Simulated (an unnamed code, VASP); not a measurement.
# BeSe in two plane-wave programs, part 2 of 2

Aim: how closely do two programs agree when they are given the same cell, functional and k mesh?

VASP 6.6.1 and the unnamed code.

So far. Step 4 (Comparison): The walks stopped with 0.00 GPa left in the unnamed code and 0.01 GPa in VASP; each walk ends within a tolerance, so the volume difference is uncertain by about these residues over the bulk modulus, most in soft cells.

The database entry behind the starting cell differs from later determinations by our own check (about 1.3 % short), so it need not match the best structure at ambient conditions.

**6. VASP: band structure, HSE06, spin-orbit coupling**

Level of this step: HSE06, spin-orbit coupling; plane waves and PAW (Se, Be) (VASP).

The same cell, functional, mesh and smearing now go to VASP, with its own data sets and cutoff.

Contents of INCAR:

```
SYSTEM = BeSe
PREC = Accurate
ENCUT = 350
EDIFF = 1E-06
NELM = 100
ISMEAR = 0
SIGMA = 0.03
LREAL = .FALSE.
ALGO = Normal
LHFCALC = .TRUE.
AEXX = 0.25
GGA = PE
HFSCREEN = 0.2
LASPH = .TRUE.
LNONCOLLINEAR = .TRUE.
MAGMOM = 0 0 0 0 0 0
NBANDS = 20
GGA_COMPAT = .FALSE.
LSORBIT = .TRUE.
PRECFOCK = Fast
LORBIT = 11
LWAVE = .FALSE.
LCHARG = .FALSE.
KPAR = 4
```

Contents of POSCAR:

```
BeSe
1.0
    0.0000000000      2.5350000000      2.5350000000
    2.5350000000      0.0000000000      2.5350000000
    2.5350000000      2.5350000000      0.0000000000
Se Be
1 1
Direct
    0.7500000000      0.7500000000      0.7500000000
    0.0000000000      0.0000000000      0.0000000000
```

Contents of KPOINTS:

```
Automatic mesh
0
Gamma
5 5 5
0 0 0
```

Contents of KPOINTS_OPT:

```
Line mode
10
Line-mode
Reciprocal
  0.00000000   0.00000000   0.00000000 GAMMA
  0.50000000   0.00000000   0.50000000 X

  0.50000000   0.00000000   0.50000000 X
  0.50000000   0.25000000   0.75000000 W

  0.50000000   0.25000000   0.75000000 W
  0.37500000   0.37500000   0.75000000 K

  0.37500000   0.37500000   0.75000000 K
  0.00000000   0.00000000   0.00000000 GAMMA

  0.00000000   0.00000000   0.00000000 GAMMA
  0.50000000   0.50000000   0.50000000 L

  0.50000000   0.50000000   0.50000000 L
  0.62500000   0.25000000   0.62500000 U

  0.62500000   0.25000000   0.62500000 U
  0.50000000   0.25000000   0.75000000 W

  0.50000000   0.25000000   0.75000000 W
  0.50000000   0.50000000   0.50000000 L

  0.50000000   0.50000000   0.50000000 L
  0.37500000   0.37500000   0.75000000 K

  0.62500000   0.25000000   0.62500000 U
  0.50000000   0.00000000   0.50000000 X
```

Potentials, in the order of the species: Se and Be (PBE family, release 64).

Run with:

```
mpirun -np 4 vasp_ncl
```

Numbers of over 12 decimals in the logs are rounded to 6 here.

Output:

```text
[banner, memory and clock lines left out]
running    4 mpi-ranks, on    1 nodes
[...]
LDA part: xc-table for (Slater+PW92), standard interpolation
 found WAVECAR, reading the header
 POSCAR, INCAR and KPOINTS ok, starting setup
[...]
reading WAVECAR
 the WAVECAR file was read successfully
 initial charge from wavefunction
 entering main loop
       N       E                     dE             d eps       ncg     rms          rms(c)
DAV:   1    -0.101256656250E+02   -0.10126E+02   -0.42885E-01   600   0.557E+00    0.208E+00
DAV:   2    -0.101293833896E+02   -0.37178E-02   -0.83082E-03   616   0.633E-01    0.141E+00
DAV:   3    -0.101286103257E+02    0.77306E-03   -0.26431E-04   704   0.140E-01    0.802E-01
DAV:   4    -0.101283307155E+02    0.27961E-03   -0.80924E-05   640   0.783E-02    0.450E-01
DAV:   5    -0.101282430323E+02    0.87683E-04   -0.29476E-05   728   0.452E-02    0.251E-01
DAV:   6    -0.101282156596E+02    0.27373E-04   -0.10163E-05   700   0.264E-02    0.138E-01
DAV:   7    -0.101282081991E+02    0.74605E-05   -0.37828E-06   700   0.157E-02    0.756E-02
DAV:   8    -0.101282064364E+02    0.17627E-05   -0.14737E-06   688   0.982E-03    0.409E-02
DAV:   9    -0.101282063617E+02    0.74690E-07   -0.54334E-07   500   0.602E-03
   1 F= -.10128206E+02 E0= -.10128206E+02  d E =-.826733E-25  mag=     0.0000     0.0000     0.0000
 Start KPOINTS_OPT (optional k-point list driver)
k-point batch [1-14\100]
       N       E                     dE             ncg
DAV:   1     0.204881582427E+03   -0.20522E+04      560
DAV:   2    -0.230378648758E+03   -0.43526E+03      744
DAV:   3    -0.264100641556E+03   -0.33722E+02      776
DAV:   4    -0.264508655829E+03   -0.40801E+00      732
DAV:   5    -0.264511088595E+03   -0.24328E-02      736
DAV:   6    -0.264511102455E+03   -0.13860E-04      736
DAV:   7    -0.264511102576E+03   -0.12077E-06      596
[...]
k-point batch [99-100\100]
       N       E                     dE             ncg
DAV:   1     0.315308350679E+04   -0.50513E+03       80
DAV:   2     0.310273521758E+04   -0.50348E+02      100
DAV:   3     0.309995155256E+04   -0.27837E+01      128
DAV:   4     0.309991656682E+04   -0.34986E-01      112
DAV:   5     0.309991641387E+04   -0.15296E-03      112
DAV:   6     0.309991641317E+04   -0.69128E-06      112
```

From OUTCAR (step 6):

```text
 POSITION                                       TOTAL-FORCE (eV/Angst)
 -----------------------------------------------------------------------------------
      3.80250      3.80250      3.80250        -0.000000     -0.000000      0.000000
      0.00000      0.00000      0.00000         0.000000      0.000000     -0.000000
 -----------------------------------------------------------------------------------
    total drift:                               -0.000002     -0.000001     -0.000002

  FREE ENERGIE OF THE ION-ELECTRON SYSTEM (eV)
  ---------------------------------------------------
  free  energy   TOTEN  =       -10.1282063617 eV

  energy  without entropy=      -10.1282063617  energy(sigma->0) =      -10.12820636

 magnetization (x)
# of ion       s       p       d       tot
------------------------------------------
    1        0.000   0.000   0.000   0.000
    2        0.000   0.000   0.000   0.000
--------------------------------------------------
tot          0.000   0.000   0.000   0.000

 magnetization (y)
# of ion       s       p       d       tot
------------------------------------------
    1        0.000   0.000  -0.000  -0.000
    2       -0.000   0.000   0.000  -0.000
--------------------------------------------------
tot         -0.000   0.000  -0.000  -0.000

 magnetization (z)
# of ion       s       p       d       tot
------------------------------------------
    1        0.000  -0.000   0.000   0.000
    2        0.000  -0.000   0.000  -0.000
--------------------------------------------------
tot          0.000  -0.000   0.000  -0.000

[... 3 further parts left out ...]
[key lines of the parts left out:]
E-fermi :   3.5410
```

**7. Side by side**

What differs besides the data sets and the points named for the pairs above, as far as they apply: spin-orbit coupling enters by fully relativistic files in the unnamed code and inside the spheres in VASP; exact exchange at q = 0 is treated differently, which shows on coarse meshes; VASP keeps PBE cores, the unnamed code makes them for the functional; the data sets hold 18 valence electrons in the unnamed code (fully relativistic PAW (standard-fr) files) and 8 in VASP; the cutoff is 420 eV in the unnamed code and 350 eV in VASP; VASP takes a coarser grid for exact exchange (PRECFOCK = Fast). Total energies have different zeros and are not compared.

Compared:

```csv
quantity,unnamed code,VASP,difference
gap over the path points (eV),3.231,3.240,-0.009
```

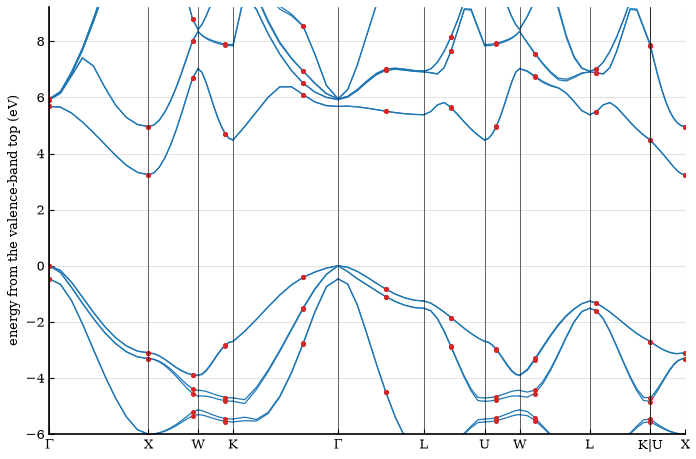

Bands from VASP (lines) and levels from the unnamed code (dots). Dots without a line are higher empty bands that the VASP plot leaves out.

Levels at points of the path, from each program's valence-band top (eV; 6 filled, then empty):

```csv
k (reciprocal lattice),unnamed code,VASP
0.000 0.000 0.000,-0.47 -0.47 0.00 0.00 0.00 0.00 5.68 5.68 5.92 5.92 5.95 5.95,-0.47 -0.47 0.00 0.00 0.00 0.00 5.68 5.68 5.92 5.92 5.95 5.95
0.500 0.000 0.500,-6.02 -6.02 -3.32 -3.32 -3.11 -3.11 3.23 3.23 4.95 4.95 13.47 13.47,-6.01 -6.01 -3.31 -3.31 -3.10 -3.10 3.24 3.24 4.96 4.96 13.45 13.45
0.500 0.222 0.722,-5.36 -5.22 -4.57 -4.39 -3.90 -3.89 6.68 6.68 8.00 8.02 8.80 8.80,-5.35 -5.21 -4.55 -4.38 -3.89 -3.88 6.68 6.68 8.00 8.02 8.80 8.80
0.403 0.347 0.750,-5.55 -5.45 -4.82 -4.70 -2.84 -2.83 4.69 4.70 7.86 7.90 10.71 10.76,-5.54 -5.44 -4.81 -4.68 -2.84 -2.82 4.69 4.71 7.86 7.90 10.70 10.75
0.125 0.125 0.250,-2.79 -2.77 -1.54 -1.50 -0.42 -0.41 6.10 6.10 6.51 6.51 6.94 6.95,-2.79 -2.76 -1.53 -1.50 -0.41 -0.41 6.10 6.10 6.51 6.51 6.94 6.95
0.278 0.278 0.278,-4.51 -4.51 -1.11 -1.11 -0.83 -0.83 5.51 5.51 6.97 6.97 7.01 7.01,-4.50 -4.50 -1.10 -1.10 -0.83 -0.83 5.51 5.51 6.97 6.97 7.00 7.01
0.556 0.389 0.556,-6.40 -6.39 -2.89 -2.86 -1.85 -1.84 5.64 5.65 7.64 7.64 8.15 8.15,-6.39 -6.38 -2.88 -2.85 -1.84 -1.84 5.64 5.65 7.64 7.64 8.15 8.15
0.583 0.250 0.667,-5.53 -5.42 -4.79 -4.67 -3.00 -2.98 4.95 4.97 7.89 7.93 10.33 10.38,-5.52 -5.41 -4.78 -4.66 -2.99 -2.97 4.95 4.97 7.89 7.93 10.33 10.37
0.500 0.306 0.694,-5.52 -5.43 -4.55 -4.43 -3.35 -3.30 6.72 6.75 7.54 7.56 9.47 9.50,-5.51 -5.42 -4.54 -4.42 -3.34 -3.29 6.72 6.76 7.54 7.56 9.46 9.50
0.486 0.486 0.528,-6.72 -6.72 -1.61 -1.60 -1.33 -1.33 5.49 5.49 6.87 6.88 7.01 7.01,-6.71 -6.70 -1.60 -1.60 -1.33 -1.33 5.49 5.50 6.87 6.88 7.01 7.01
```

Among the levels compared (up to four filled and three empty ones at each point), filled levels agree within 13 meV and empty ones within 18 meV.

**8. Outcome**

```yaml
difference_in_volume_relaxation_of_cell_and_atoms_lda: -0.32 %
difference_in_gap_over_the_path_points_band_structure_hse06_spin_orbit_coupling: -0.0094 eV
```

In words: The difference in volume is -0.32 % (relaxation of cell and atoms, LDA), within the 1.2 % picked in this series as the mark of a large difference, as far as the stopping tolerances let one tell. Differences of this kind measure data sets and numerical settings, not the functional's error against experiment.

[Lines on the potential files, build, host, timing and source positions are cut from VASP's logs without a mark.]

[Logs are printed without paths, hosts, clocks, repeated set-up lines and the standing remarks that a program may print on its own settings, such as how far it seeks lower states.]

[Hosts, paths, dates, database ids (printed as entryN), source tags and the programs' standing remarks are cut or masked in the printed files.]
